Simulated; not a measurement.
**Single-point calculation, with input and output: Ag$_{4}$Au$_{3}$**

The run: single-point calculation of Ag$_{4}$Au$_{3}$ (slab, 7 atoms in the cell). Method and program: DFT, PBE, plane waves, PAW, no spin polarisation.

The structure derives from a Materials Project entry. Figures and captions count atoms from 1; the log counts them from 0 in places.

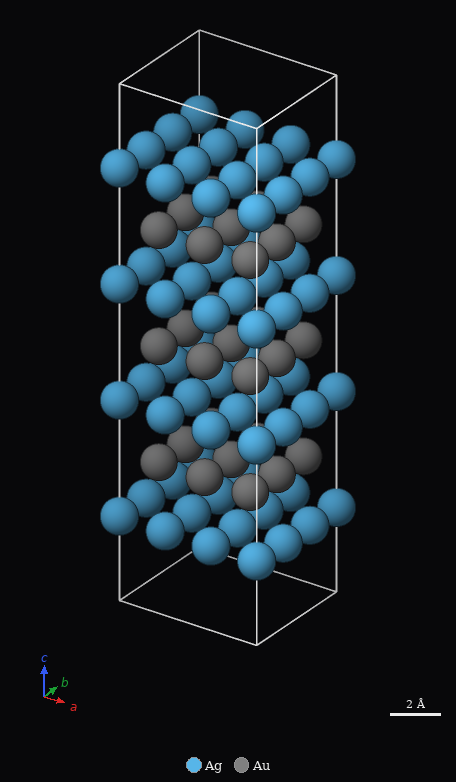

The structure (spheres-only view of the 3 × 3 repeat of the cell, with the vacuum cut short, seen slightly off an axis).

Input file:
```yaml
crystal:
  lattice:
    - [2.9301582742, 0.0, 0.0]
    - [-1.4650791371, 2.5375915026, 0.0]
    - [0.0, 0.0, 29.4440471176]
  atoms:
    - { symbol: Ag, position: [0.0, 0.0, 0.2547204184] }
    - { symbol: Au, position: [0.6666666667, 0.3333333333, 0.3364802789] }
    - { symbol: Ag, position: [0.0, 0.0, 0.4182401395] }
    - { symbol: Au, position: [0.6666666667, 0.3333333333, 0.5] }
    - { symbol: Ag, position: [0.0, 0.0, 0.5817598605] }
    - { symbol: Au, position: [0.6666666667, 0.3333333333, 0.6635197211] }
    - { symbol: Ag, position: [0.0, 0.0, 0.7452795816] }
basis:
  ecutwfc: 420
kpoints:
  mp_grid: { grid: [12, 12, 1] }
hamiltonian:
  xc: pbe
scf:
  occupations: { method: gaussian, width: 0.1 }
output:
  forces: true
  eigenvalues: true
efield:
  axis: 3
  dipole_correction: true
  ramp_width: 0.04
```

Launch command:
```bash
dft run input.yaml --threads 4 --pin off --max-ram 10240MiB --backend cpu --events-out ev --progress --plain --runs-dir out
```

The program's output:
```
Engine: dft, aarch64-unknown-linux-gnu
Pseudopotentials: kind: paw
Pseudopotential: Ag, paw, valence charge 19, recommended cutoff 420 eV (normal), Ag.paw
Pseudopotential: Au, paw, valence charge 19, recommended cutoff 420 eV (normal), Au.paw
Functional definition: PBE
  parameter kappa = 0.804
  parameter beta = 0.06672455060314922
  exchange = pbe_x(kappa = kappa, mu = beta*pi^2/3)
  correlation = pbe_c(beta = beta)
Crystal: 7 atoms, lattice volume = 218.933 Å³
Basis set: ecut = 420 eV, 4215 PW (Γ), exchange–correlation on 40×40×400 points (8 copies of the dense FFT grid, shifted against one another)
Bands: 80, of which v1, the nominal top of the filled ones, is band 67 counted from 1 (66 counted from 0)
Symmetry: 6 space group operations
k-points: 19 of 144 (time reversal used)
Non-local potential: Ag, projectors of the file, l = 0: 3, l = 1: 2, l = 2: 2, l = 3: 1
Non-local potential: Au, projectors of the file, l = 0: 3, l = 1: 2, l = 2: 2, l = 3: 1
PAW form: soft (Blöchl's): semilocal exchange-correlation on the pseudo side does not see the compensation charge
PAW one-centre angular grid: Ag, 590 points (default); XC on 64 Gauss nodes
PAW one-centre angular grid: Au, 590 points (default); XC on 64 Gauss nodes
Initial density: superposition of atomic densities (neutral atoms: chi_scale 0, normalization atom), corrected by the library's trained network
Initial wavefunctions: pseudopotential atomic-orbital guess
Functional: x = pbe(κ = 0.804, μ = 0.2195149727645171), c = pbe(β = 0.06672455060314922)
SCF iter   1: F=—  HF=-69809.621186 eV  |F-HF|=—  |Δ(HF+E_count)|=         —  Δρ=1.84e-3  dr2=1.09e-2  ethr=1.77e-3  p=-0.000 e·Å  D=-2.72e-13 V/Å  ΔV_dip=0.00 eV  dr2_dipole=1.52e-6  V_vac-E_F(+/−)=4.49/4.49 eV  ⟨swp⟩=6.8  Hψ=5916  notcnv=0  defer=39
efield: sawtooth ramp at fractional position 0.9800 (placed from the atoms, in the widest stretch of the axis that holds none; the zero of the levels goes with the place), width 0.0400; the density the first Hamiltonian is built on has a dipole p = -0.000 e·Å; the dipole correction subtracts the counter field D = -2.72e-13 V/Å, which shifts the + side's vacuum level by +0.00 eV against the − side's; the planar-averaged density in the ramp window peaks in size at 5.1e-5 e/Å³
preconditioner: auto → LDOS  [metal: Δε(μ)=0.082 eV  Ē_g=9.439 eV  σ=0.100 eV  W_gap=0.42  n_scr=40 (ndim 8)  ℏωp=22.0 eV  f_vac=0.406  D(μ)=2.81/eV (n_scr^D=14)  β→1.0]
SCF iter   2: F=—  HF=-69809.628855 eV  |F-HF|=—  |Δ(HF+E_count)|=   7.67e-3  Δρ=1.14e-3  dr2=2.97e-3  ethr=8.22e-6  p=0.000 e·Å  D=2.86e-6 V/Å  ΔV_dip=-0.00 eV  dr2_dipole=1.73e-6  V_vac-E_F(+/−)=4.64/4.64 eV  ⟨swp⟩=2.6  Hψ=3194  notcnv=0  defer=54
SCF iter   3: F=—  HF=-69809.628238 eV  |F-HF|=—  |Δ(HF+E_count)|=   6.17e-4  Δρ=4.41e-4  dr2=4.74e-4  ethr=2.23e-6  p=-0.000 e·Å  D=-2.56e-6 V/Å  ΔV_dip=0.00 eV  dr2_dipole=1.65e-7  V_vac-E_F(+/−)=4.63/4.63 eV  ⟨swp⟩=2.1  Hψ=2746  notcnv=0  defer=54
SCF iter   4: F=—  HF=-69809.628167 eV  |F-HF|=—  |Δ(HF+E_count)|=   7.19e-5  Δρ=9.43e-5  dr2=2.58e-5  ethr=3.56e-7  p=0.000 e·Å  D=1.32e-6 V/Å  ΔV_dip=-0.00 eV  dr2_dipole=6.03e-9  V_vac-E_F(+/−)=4.64/4.64 eV  ⟨swp⟩=2.5  Hψ=2642  notcnv=0  defer=54
SCF iter   5: F=—  HF=-69809.628033 eV  |F-HF|=—  |Δ(HF+E_count)|=   1.33e-4  Δρ=2.45e-5  dr2=1.87e-6  ethr=1.94e-8  p=0.000 e·Å  D=1.61e-7 V/Å  ΔV_dip=-0.00 eV  dr2_dipole=3.35e-9  V_vac-E_F(+/−)=4.65/4.65 eV  ⟨swp⟩=2.0  Hψ=2439  notcnv=0  defer=54
SCF iter   6: F=—  HF=-69809.628034 eV  |F-HF|=—  |Δ(HF+E_count)|=   4.82e-7  Δρ=9.84e-6  dr2=2.26e-7  ethr=1.41e-9  p=0.000 e·Å  D=2.95e-7 V/Å  ΔV_dip=-0.00 eV  dr2_dipole=3.50e-10  V_vac-E_F(+/−)=4.65/4.65 eV  ⟨swp⟩=2.1  Hψ=2569  notcnv=0  defer=54
SCF iter   7: F=-69809.628034 eV  HF=-69809.628034 eV  |F-HF|=1.76e-8  |Δ(HF+E_count)|=   5.16e-8  Δρ=2.95e-6  dr2=2.00e-8  ethr=7.52e-11  p=0.000 e·Å  D=1.86e-8 V/Å  ΔV_dip=-0.00 eV  dr2_dipole=8.20e-11  V_vac-E_F(+/−)=4.65/4.65 eV  ⟨swp⟩=13.6  Hψ=7457  notcnv=0
SCF 1 converged in 7 iterations: F = -69809.628034 eV  dr2 = 2.00e-8
  greatest PAW one-centre occupation: 1.000 electrons in one spin orbital (limit 2), on the Ag atom at site 4 (counted from 0), in its partial waves of l = 0
```

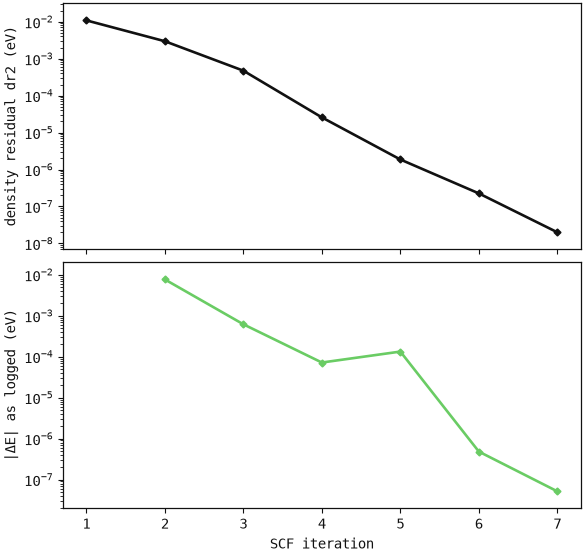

Convergence of the self-consistent field: density residual dr2 and size of the energy change against the SCF iteration. The residual falls at every step.

```
SCF converged after 7 iterations
Free energy (F): -69809.628034 eV
Harris-Foulkes:  -69809.628034 eV  (|F-HF|=1.76e-8)
Internal energy: -69809.613945 eV  (E = F + TS)
E sigma→0 (E₀):  -69809.620989 eV
Entropy (-TS):   -0.014090 eV (-2.013 meV/atom)
Fermi energy:    8.064761 eV
Dipole field:    D = 0.000012 V/Å  (p = 0.000014 e·Å, saw-weighted, corrected)
Work function:   Φ+ = 4.6457 eV   Φ− = 4.6460 eV
Levels:          The Fermi level and band energies are counted from a zero that moves with the ramp; work functions are not
--- Per-component energies (eV) ---
  E_band       = -2939.236529
  E_kinetic    = 3920.629641
  E_local      = -211667.169411  (includes V_loc(G=0)·N_el)
  E_nonlocal   = 544.382736
  E_hartree    = 104378.977468
  E_xc         = -1420.490654
  E_vxc        = -1761.022526  (∫ρ·V_xc dr)
  E_paw        = -44729.999319  (= ΣΔE_a)
  E_vpaw       = -2733.971431  (= ΣTr[D̂ρ^β])
  E_aug_tail   = 0.005720  (compensation charges beyond the density's cutoff)
  E_efield     = 0.000000  (sawtooth field / dipole correction)
  E_vefield    = 0.000000  (∫n·V_field dr)
  E_ewald      = 79164.049875
  E_smearing   = -0.014090  (= −TS)
  E_closure    = 0.000000  (closes the sum)
  Σ components = -69809.628034   (vs F -69809.628034, Δ=0.00e0)
--- Forces (eV/Å), atoms counted from 1 ---
  atom   1  Ag     0.00000000    -0.00000000    -0.05378179
  atom   2  Au     0.00000000     0.00000000     0.08890183
  atom   3  Ag    -0.00000000    -0.00000000    -0.03275983
  atom   4  Au    -0.00000000     0.00000000     0.00000085
  atom   5  Ag     0.00000000    -0.00000000     0.03275863
  atom   6  Au     0.00000000     0.00000000    -0.08890223
  atom   7  Ag     0.00000000    -0.00000000     0.05378382
  max |Σ_I F_I| component: 1.28e-6 eV/Å
--- Band table (eV; the first three rows and the last of 19) ---
  k-point 0: bands = ["-97.1673", "-97.1586", "-97.1586", "-83.6392", "-83.6392", "-83.4851", "-83.4851", "-48.6189", "-48.6150", "-48.6146", "-48.5465", "-48.5465", "-48.5383", "-48.5383", "-48.5383", "-48.5383", "-47.1166", "-47.1145", "-47.0710", "-47.0710", "-47.0710", "-47.0710", "-46.9358", "-46.9358", "-46.9323", "-46.9323", "-46.9323", "-46.9323", "-0.3191", "-0.0067", "0.3689", "1.8114", "1.8997", "2.1650", "2.1855", "3.5258", "3.5273", "3.5934", "3.5934", "3.6026", "3.6250", "3.6250", "3.7207", "3.7207", "3.7610", "3.7610", "3.8315", "3.8315", "3.9000", "3.9000", "3.9158", "3.9720", "3.9720", "4.4248", "4.4248", "4.6373", "4.6373", "4.7321", "4.8618", "4.8618", "4.9504", "4.9504", "5.5084", "5.5084", "5.5804", "5.5804", "5.6145", "5.6145", "6.0138", "7.6513", "8.1581", "11.8979", "12.4924", "12.6758", "13.9616", "14.2643", "15.9835", "16.4264", "18.6234", "18.7847"]
  k-point 1: bands = ["-97.1669", "-97.1582", "-97.1582", "-83.6385", "-83.6385", "-83.4845", "-83.4845", "-48.6177", "-48.6138", "-48.6135", "-48.5559", "-48.5489", "-48.5478", "-48.5478", "-48.5407", "-48.5407", "-47.1158", "-47.1138", "-47.0781", "-47.0781", "-47.0728", "-47.0728", "-46.9394", "-46.9394", "-46.9350", "-46.9350", "-46.9341", "-46.9341", "-0.1171", "0.1936", "0.5688", "1.9428", "2.0424", "2.3116", "2.3383", "3.4596", "3.4786", "3.4924", "3.5069", "3.6403", "3.6717", "3.6809", "3.6965", "3.7165", "3.8139", "3.8215", "3.8256", "3.8552", "3.8750", "3.9158", "3.9241", "3.9939", "4.0806", "4.3343", "4.3816", "4.4183", "4.5976", "4.6115", "4.7539", "4.8478", "4.9520", "5.0128", "5.0790", "5.4943", "5.5752", "5.5836", "5.6298", "5.7781", "6.5924", "7.9923", "8.6329", "11.9957", "12.6427", "12.8254", "14.1232", "14.3935", "16.1435", "16.5588", "18.7626", "18.9377"]
  k-point 2: bands = ["-97.1658", "-97.1571", "-97.1571", "-83.6368", "-83.6368", "-83.4828", "-83.4828", "-48.6144", "-48.6107", "-48.6105", "-48.5817", "-48.5735", "-48.5735", "-48.5554", "-48.5473", "-48.5473", "-47.1135", "-47.1120", "-47.0974", "-47.0973", "-47.0778", "-47.0777", "-46.9587", "-46.9587", "-46.9390", "-46.9390", "-46.9329", "-46.9329", "0.4498", "0.7457", "1.1042", "2.2537", "2.3781", "2.6447", "2.6813", "3.2394", "3.2979", "3.3228", "3.4001", "3.4701", "3.5627", "3.5791", "3.6973", "3.7245", "3.7734", "3.9145", "3.9453", "3.9802", "4.0530", "4.0703", "4.0771", "4.1055", "4.1750", "4.2220", "4.3550", "4.3551", "4.4677", "4.4700", "4.6207", "4.7714", "4.8515", "4.9946", "5.0484", "5.4583", "5.5876", "5.6621", "5.8101", "6.2713", "7.3543", "8.7627", "9.7406", "12.3043", "13.0955", "13.2909", "14.6067", "14.7880", "16.6141", "16.9469", "19.1419", "19.3753"]
  k-point 18: bands = ["-97.1603", "-97.1516", "-97.1516", "-83.6287", "-83.6287", "-83.4746", "-83.4746", "-48.6458", "-48.6449", "-48.6377", "-48.6376", "-48.6369", "-48.6369", "-48.5991", "-48.5956", "-48.5955", "-47.1454", "-47.1453", "-47.1451", "-47.1447", "-47.1032", "-47.1026", "-47.0066", "-47.0066", "-47.0066", "-47.0066", "-46.9227", "-46.9227", "2.4761", "2.6714", "2.6920", "2.7538", "2.7836", "2.8543", "2.8726", "2.9977", "3.2151", "3.2209", "3.2345", "3.3472", "3.3474", "3.5951", "3.6792", "3.6976", "3.7355", "3.7878", "3.9558", "3.9560", "3.9698", "3.9699", "4.3795", "4.4057", "4.4706", "4.6717", "5.0347", "5.1280", "5.1322", "5.3082", "5.3407", "5.3761", "5.4879", "5.6151", "5.7074", "10.1593", "10.5260", "11.1440", "11.5580", "11.6936", "11.8573", "12.2066", "12.2861", "12.3051", "12.9522", "13.3741", "13.8032", "13.8880", "14.1926", "14.7522", "14.8378", "15.3679"]
```

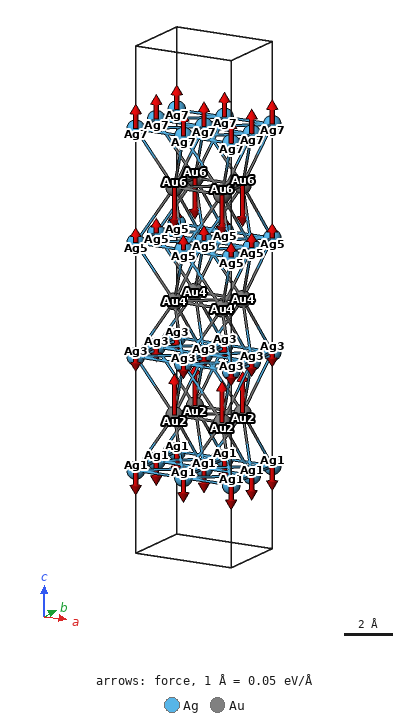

Forces on the atoms as red arrows (ball-and-stick view of the 2 × 2 repeat of the cell, with the vacuum cut short, seen slightly off an axis; atoms are numbered from 1 in the order of the input). The largest act on Au2, Au6 (0.09 eV/Å); Ag1, Ag7 (0.05 eV/Å); Ag3, Ag5 (0.03 eV/Å). The geometry is not a stationary point of this energy.

Results in brief:

```json
{"quantity": "outcome", "value": "converged"}
{"quantity": "electrons treated", "value": "133"}
{"quantity": "free energy", "value": "−69809.6280 eV"}
{"quantity": "Fermi energy", "value": "8.065 eV"}
{"quantity": "gap on the k-point mesh", "value": "none (metallic)"}
{"quantity": "largest force (length of the vector)", "value": "0.089 eV/Å"}
{"quantity": "hardware", "value": "4 threads of Arm Neoverse V1, 24 GiB of memory available, shared host"}
{"quantity": "wall time", "value": "7.1 s (CPU time 28 s)"}
{"quantity": "peak memory", "value": "0.76 GiB"}
```

Spin–orbit coupling is left out, which matters for Au.
